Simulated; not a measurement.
# Monolayer WS2 with one O in place of S in a 2 × 2 cell: what a tunnelling microscope would see

Aim: relax monolayer WS2 with one O in place of S in a 2 × 2 cell, then simulate its STM images at several biases.

Computed with an electronic-structure code (DFT PBE+D3(BJ), scalar-relativistic, plane waves, PAW, unless a step's input says otherwise).

### Step 1. The system as given

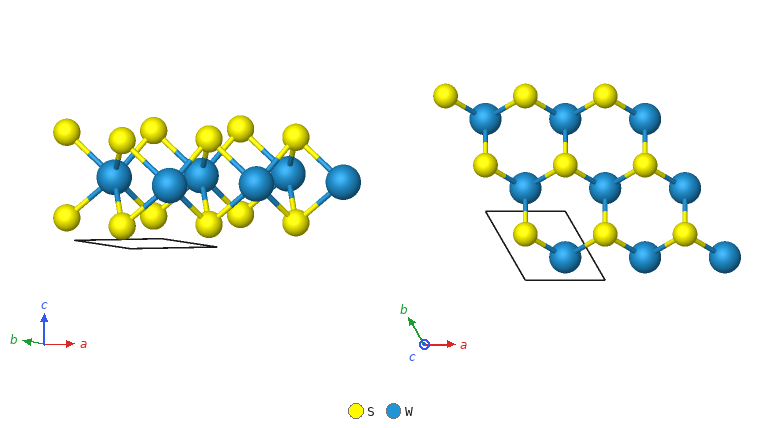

Start, viewed from the side (left, normal up) and from above (right); sulfur yellow, tungsten blue; 3×3 surface cells (two deep in side views), with atoms on the cell's edges repeated; the outline under the slab is one cell, and the vacuum is left out.

As a file:

```cif
data_structure
_symmetry_space_group_name_H-M 'P-6m2'
_symmetry_Int_Tables_number 187
_cell_length_a 3.1832
_cell_length_b 3.1832
_cell_length_c 21.1182
_cell_angle_alpha 90.000
_cell_angle_beta 90.000
_cell_angle_gamma 120.000
_cell_volume 185.32
loop_
_atom_site_label
_atom_site_type_symbol
_atom_site_symmetry_multiplicity
_atom_site_Wyckoff_symbol
_atom_site_fract_x
_atom_site_fract_y
_atom_site_fract_z
_atom_site_occupancy
S1 S 2 h 0.33333 0.66667 0.92618 1
W1 W 1 e 0.66667 0.33333 0.00000 1
```

Free-standing sheet.

### Step 2. Relaxing the sheet and its cell in the plane

input.yaml

```yaml
crystal:
  lattice:
    - [3.18320856, 0.0, 0.0]
    - [-1.59160428, 2.75673948, 0.0]
    - [0.0, 0.0, 21.1181715324]
  atoms:
    - { symbol: S, position: [0.33333333, 0.66666666, 0.4261732597] }
    - { symbol: W, position: [0.66666667, 0.33333334, 0.49999475] }
    - { symbol: S, position: [0.33333333, 0.66666666, 0.5738267403] }
basis:
  ecutwfc: 420.0
  fft_grid_basis: typed
kpoints:
  mp_grid: { grid: [12, 12, 1] }
hamiltonian:
  xc: pbe
  dispersion: d3bj
  pseudopotentials: { kind: paw }
scf:
  occupations: { method: gaussian, width: 0.05 }
output:
  forces: true
  eigenvalues: true
  stress: true
efield:
  axis: 3
  dipole_correction: true
  ramp_width: 0.04
relax:
  adjacent_minimum: "off"
  f_tol: 0.02
  max_steps: 60
  cell: { fix: [c, alpha, beta], stress_tol: 0.05 }
```

Run with:

```
$ dft run input.yaml --threads 4 --pin off --max-ram 8847MiB --backend cpu --events-out ev --progress --plain --runs-dir out
```

The log of the run:

```text
Warning: RAYON_NUM_THREADS=4 ignored (pool sized by the plan → 4); use --threads N
Engine: dft, aarch64-unknown-linux-gnu
Pseudopotentials: kind: paw
Pseudopotential: S, paw, valence charge 6, recommended cutoff 420 eV (normal), S.paw
Pseudopotential: W, paw, valence charge 14, recommended cutoff 420 eV (normal), W.paw
Functional definition: PBE
  parameter kappa = 0.804
  parameter beta = 0.06672455060314922
  exchange = pbe_x(kappa = kappa, mu = beta*pi^2/3)
  correlation = pbe_c(beta = beta)
Crystal: 3 atoms, lattice volume = 185.318 Å³
Basis set: ecut = 420 eV, 3623 PW (Γ), exchange–correlation on 48×48×288 points (8 copies of the dense FFT grid, shifted against one another)
Bands: 17, of which v1, the nominal top of the filled ones, is band 13 counted from 1 (12 counted from 0)
Symmetry: 6 space group operations
Space group: P3m1 (ITA 156), of the structure as read, at distance tolerance 5.7e-5 Å
k-points: 19 of 144 (time reversal used)
Non-local potential: S, projectors of the file, l = 0: 2, l = 1: 2, l = 2: 2
Non-local potential: W, projectors of the file, l = 0: 3, l = 1: 2, l = 2: 2, l = 3: 1
PAW form: soft (Blöchl's): semilocal exchange-correlation on the pseudo side does not see the compensation charge
PAW one-centre angular grid: S, 110 points (default); XC on 64 Gauss nodes
PAW one-centre angular grid: W, 590 points (default); XC on 64 Gauss nodes
Initial density: superposition of atomic densities (neutral atoms: chi_scale 0, normalization atom), corrected by the library's trained network
Initial wavefunctions: pseudopotential atomic-orbital guess
Functional: x = pbe(κ = 0.804, μ = 0.2195149727645171), c = pbe(β = 0.06672455060314922)
SCF iter   1: F=—  HF=-12192.347881 eV  |F-HF|=—  |Δ(HF+E_count)|=         —  Δρ=3.07e-3  dr2=2.26e-2  ethr=1.77e-3  p=-0.000 e·Å  D=-1.29e-5 V/Å  ΔV_dip=0.00 eV  dr2_dipole=2.98e-8  V_vac-E_F(+/−)=5.15/5.15 eV  ⟨swp⟩=9.5  Hψ=2326  notcnv=0
efield: sawtooth ramp at fractional position 0.9800 (placed from the atoms, in the widest stretch of the axis that holds none; the zero of the levels goes with the place), width 0.0400; the density the first Hamiltonian is built on has a dipole p = -0.000 e·Å; the dipole correction subtracts the counter field D = -1.29e-5 V/Å, which shifts the + side's vacuum level by +0.00 eV against the − side's; the planar-averaged density in the ramp window peaks in size at 1.8e-5 e/Å³
preconditioner: auto → none  [insulator: Δε(μ)=1.737 eV  Ē_g=8.718 eV  σ=0.050 eV  W_gap=1.00  n_scr=12 (ndim 8)  ℏωp=11.6 eV  f_vac=0.679  D(μ)=0.00/eV (n_scr^D=0)  ε∞_Penn≈2.8]
SCF iter   2: F=—  HF=-12192.359886 eV  |F-HF|=—  |Δ(HF+E_count)|=   1.20e-2  Δρ=3.27e-3  dr2=6.58e-2  ethr=8.68e-5  p=-0.000 e·Å  D=-1.33e-4 V/Å  ΔV_dip=0.00 eV  dr2_dipole=8.76e-7  V_vac-E_F(+/−)=4.71/4.71 eV  ⟨swp⟩=3.9  Hψ=954  notcnv=0
SCF iter   3: F=—  HF=-12192.350776 eV  |F-HF|=—  |Δ(HF+E_count)|=   9.11e-3  Δρ=1.17e-3  dr2=1.72e-3  ethr=8.68e-5  p=0.000 e·Å  D=1.20e-4 V/Å  ΔV_dip=-0.00 eV  dr2_dipole=7.70e-7  V_vac-E_F(+/−)=4.93/4.93 eV  ⟨swp⟩=2.6  Hψ=545  notcnv=0
SCF iter   4: F=—  HF=-12192.352685 eV  |F-HF|=—  |Δ(HF+E_count)|=   1.91e-3  Δρ=2.06e-4  dr2=2.02e-4  ethr=6.62e-6  p=-0.001 e·Å  D=-9.22e-4 V/Å  ΔV_dip=0.02 eV  dr2_dipole=4.67e-5  V_vac-E_F(+/−)=4.86/4.84 eV  ⟨swp⟩=2.1  Hψ=474  notcnv=0
SCF iter   5: F=—  HF=-12192.352844 eV  |F-HF|=—  |Δ(HF+E_count)|=   1.59e-4  Δρ=2.45e-4  dr2=1.14e-3  ethr=7.76e-7  p=0.002 e·Å  D=2.31e-3 V/Å  ΔV_dip=-0.05 eV  dr2_dipole=2.88e-4  V_vac-E_F(+/−)=4.81/4.86 eV  ⟨swp⟩=3.2  Hψ=575  notcnv=0  recentre
SCF iter   6: F=—  HF=-12192.352720 eV  |F-HF|=—  |Δ(HF+E_count)|=   1.23e-4  Δρ=3.03e-5  dr2=1.11e-6  ethr=7.76e-7  p=-0.000 e·Å  D=-2.66e-5 V/Å  ΔV_dip=0.00 eV  dr2_dipole=4.13e-8  V_vac-E_F(+/−)=4.84/4.84 eV  ⟨swp⟩=2.0  Hψ=421  notcnv=0
SCF iter   7: F=—  HF=-12192.352657 eV  |F-HF|=—  |Δ(HF+E_count)|=   6.29e-5  Δρ=9.93e-6  dr2=3.08e-7  ethr=4.26e-9  p=0.000 e·Å  D=8.74e-6 V/Å  ΔV_dip=-0.00 eV  dr2_dipole=6.01e-9  V_vac-E_F(+/−)=4.84/4.84 eV  ⟨swp⟩=3.5  Hψ=772  notcnv=0
SCF iter   8: F=-12192.352657 eV  HF=-12192.352657 eV  |F-HF|=5.57e-8  |Δ(HF+E_count)|=   2.44e-8  Δρ=4.20e-6  dr2=2.41e-8  ethr=3.85e-10  p=0.000 e·Å  D=2.06e-6 V/Å  ΔV_dip=-0.00 eV  dr2_dipole=3.23e-10  V_vac-E_F(+/−)=4.84/4.84 eV  ⟨swp⟩=8.2  Hψ=1776  notcnv=0
SCF 1 converged in 8 iterations: F = -12192.352657 eV  dr2 = 2.41e-8
relax step   1: F+E_penalty+E_count = -12192.35265749 eV  Δ(F+E_penalty+E_count) = +0.000e0 eV  max|allowed force component| = 1.726e-1 eV/Å  Δτ_max = 0.0000 Å  P = -0.159 GPa  Ω = 185.318 Å³  fix = [c, alpha, beta]  reactions: c +0.456 GPa  (8 SCF iters, dr2 threshold 1.00e-7 eV, accepted)
[... 15 lines left out ...]
relax step   2: F+E_penalty+E_count = -12192.35164364 eV  Δ(F+E_penalty+E_count) = +1.014e-3 eV  max|allowed force component| = 2.471e-1 eV/Å  Δτ_max = 0.0377 Å  P = +0.025 GPa  Ω = 179.939 Å³  energy of the carried Pulay correction = +2.762e-4 eV  fix = [c, alpha, beta]  (7 SCF iters, dr2 threshold 3.00e-7 eV, rejected (line search))
[... 16 lines left out ...]
relax step   3: F+E_penalty+E_count = -12192.35974843 eV  Δ(F+E_penalty+E_count) = -7.091e-3 eV  max|allowed force component| = 2.722e-3 eV/Å  Δτ_max = 0.0167 Å  P = -0.026 GPa  Ω = 182.685 Å³  energy of the carried Pulay correction = +1.342e-4 eV  fix = [c, alpha, beta]  reactions: c -0.011 GPa  (10 SCF iters, accepted)
[... 13 lines left out ...]
relax step   4: F+E_penalty+E_count = -12192.35962219 eV  Δ(F+E_penalty+E_count) = +1.262e-4 eV  max|allowed force component| = 2.663e-3 eV/Å  Δτ_max = 0.0000 Å  P = -0.026 GPa  Ω = 182.685 Å³  fix = [c, alpha, beta]  reactions: c -0.011 GPa  stress off target by 3.40e-2 GPa on what of the cell is left free  SCF on the basis re-selected at this cell (its energy is not comparable with the rows above)  (7 SCF iters)
basis re-selected at this cell: Δ(F+E_penalty+E_count) = +1.262e-4 eV, ΔP = -0.000 GPa vs the last step (what re-selecting the basis moved, of the pressure what is left beyond the Pulay correction that the steps carried, after the strain that the cell walked since its last selection, with what the two solves' SCF thresholds leave and, on support functions, any second-order correction that the steps lacked; it is no measure of the basis error at this ecutwfc). This SCF's stress stands 3.40e-2 GPa from its target on what of the cell is left free (relax.cell.stress_tol is 5.00e-2 GPa) and its largest allowed force component is 2.66e-3 eV/Å (relax.f_tol is 2.00e-2 eV/Å): within both
SCF converged after 7 iterations
Free energy (F): -12192.359622 eV
Harris-Foulkes:  -12192.359622 eV  (|F-HF|=0.00e0)
Internal energy: -12192.359622 eV  (E = F + TS)
E sigma→0 (E₀):  -12192.359622 eV
Fermi energy:    0.159262 eV
Dipole field:    D = 0.000000 V/Å  (p = 0.000000 e·Å, saw-weighted, corrected)
Work function:   Φ+ = 4.7302 eV   Φ− = 4.7302 eV
Levels:          The Fermi level and band energies are counted from a zero that moves with the ramp; work functions are not
--- Per-component energies (eV) ---
  E_band       = -494.974394
  E_kinetic    = 666.254765
  E_local      = -17194.013352  (includes V_loc(G=0)·N_el)
  E_nonlocal   = 57.288830
  E_hartree    = 8262.760316
  E_xc         = -462.103375
  E_vxc        = -414.936057  (∫ρ·V_xc dr)
  E_paw        = -9763.125361  (= ΣΔE_a)
  E_vpaw       = -135.089131  (= ΣTr[D̂ρ^β])
  E_aug_tail   = -0.000062  (compensation charges beyond the density's cutoff)
  E_efield     = 0.000000  (sawtooth field / dipole correction)
  E_vefield    = 0.000000  (∫n·V_field dr)
  E_ewald      = 6241.508755
  E_disp       = -0.930138  (pairwise vdW)
  E_smearing   = -0.000000  (= −TS)
  E_closure    = -0.000000  (closes the sum)
  Σ components = -12192.359622   (vs F -12192.359622, Δ=0.00e0)
--- Forces (eV/Å), atoms counted from 1 ---
  atom   1  S     -0.00000000     0.00000000     0.00240517
  atom   2  W      0.00000000    -0.00000000     0.00025803
  atom   3  S     -0.00000000     0.00000000    -0.00266305
  max |Σ_I F_I| component: 1.50e-7 eV/Å
--- Stress (GPa, compression-positive) ---
       -0.034001       0.000000      -0.000000
        0.000000      -0.034001      -0.000000
       -0.000000      -0.000000      -0.011310
  P = ⅓ Tr σ = -0.0264 GPa (-0.264 kbar)
--- Band table (eV; the first three rows and the last of 19) ---
  k-point 0: bands = ["-74.7295", "-39.0234", "-38.8468", "-38.8468", "-15.6244", "-13.9911", "-7.2146", "-3.6144", "-3.6144", "-2.9877", "-2.3676", "-2.3676", "-0.9268", "2.1386", "2.1386", "2.2714", "2.2714"]
  k-point 1: bands = ["-74.7283", "-39.0190", "-38.8714", "-38.8526", "-15.5072", "-13.9473", "-7.0738", "-3.9182", "-3.4992", "-3.3593", "-2.5521", "-2.2042", "-0.9763", "1.9752", "2.0362", "2.1674", "2.3547"]
  k-point 2: bands = ["-74.7249", "-39.0068", "-38.9381", "-38.8681", "-15.1730", "-13.8228", "-6.6950", "-4.6205", "-4.0012", "-3.1821", "-2.9815", "-2.2199", "-1.2193", "1.5450", "1.9444", "2.0477", "2.8476"]
  k-point 18: bands = ["-74.7087", "-39.1134", "-39.0787", "-38.9485", "-13.1101", "-13.0371", "-6.6188", "-6.1957", "-5.3232", "-4.6930", "-4.0837", "-3.2246", "-0.7984", "1.1169", "2.4966", "3.2705", "4.8348"]
--- Relaxed structure (3 steps of the walk, 2 accepted, 1 SCFs on fresh bases) ---
  F+E_penalty+E_count = -12192.35962219 eV   max|allowed force component| = 2.663e-3 eV/Å   (the final SCF, on the basis selected at the relaxed cell)
  cell:  # Å, volume = 182.6855 Å³
    - [3.160519860079752, 0.0, -3.6801660126209483e-81]
    - [-1.580259930039876, 2.737090487994305, -5.150147583726013e-81]
    - [-2.4415106844633256e-80, -5.3549089336317246e-80, 21.1181715324]
  atoms:
    - { symbol: S, position: [0.3333333333333333, 0.6666666666666666, 0.42538066922148177] }
    - { symbol: W, position: [0.6666666666666665, 0.33333333333333326, 0.4999980012056774] }
    - { symbol: S, position: [0.3333333333333333, 0.6666666666666666, 0.5746160795728408] }
```

It took 7 s on 4 threads of Arm Neoverse V2, shared host; peak memory 0.46 GiB.

Step by step:

```csv
step,energy from step 1 (eV/cell),largest force component (eV/Å)
1,0.0000,0.1726
2,0.0010,0.2471
3,-0.0071,0.0027
4,-0.0070,0.0027
```

Step 1 is the start. Step 4 repeats the geometry before it on a plane-wave basis chosen anew for that cell, so its energy need not be comparable with the rows above. Step 2 was tried and not accepted.

|  | before | after | change |
| --- | --- | --- | --- |
| a (Å) | 3.183 | 3.161 | -0.7 % |
| b (Å) | 3.183 | 3.161 | -0.7 % |
| γ (°) | 120.00 | 120.00 | +0.0 % |
| thickness between outer atoms (Å) | 3.118 | 3.152 | +1.1 % |

A dipole layer in the vacuum cancels the field that periodic copies would set up if the slab's two faces differ.

Read from this run: gap on the mesh 1.92 eV.

### Step 3. The cell for the images

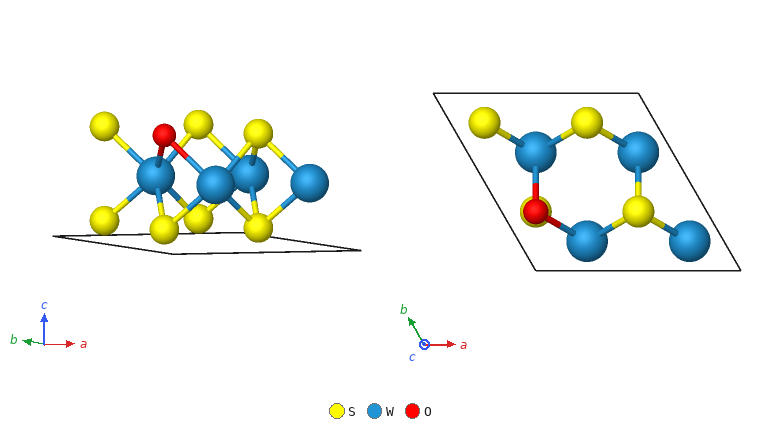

O in place of S before relaxation, seen from the side (left, normal up) and from above (right); sulfur yellow, tungsten blue, oxygen red. 1×1 surface cells are drawn, with atoms on the cell's edges repeated; the outline under the slab is one cell, and the vacuum is left out.

[end of part 1 of 3]
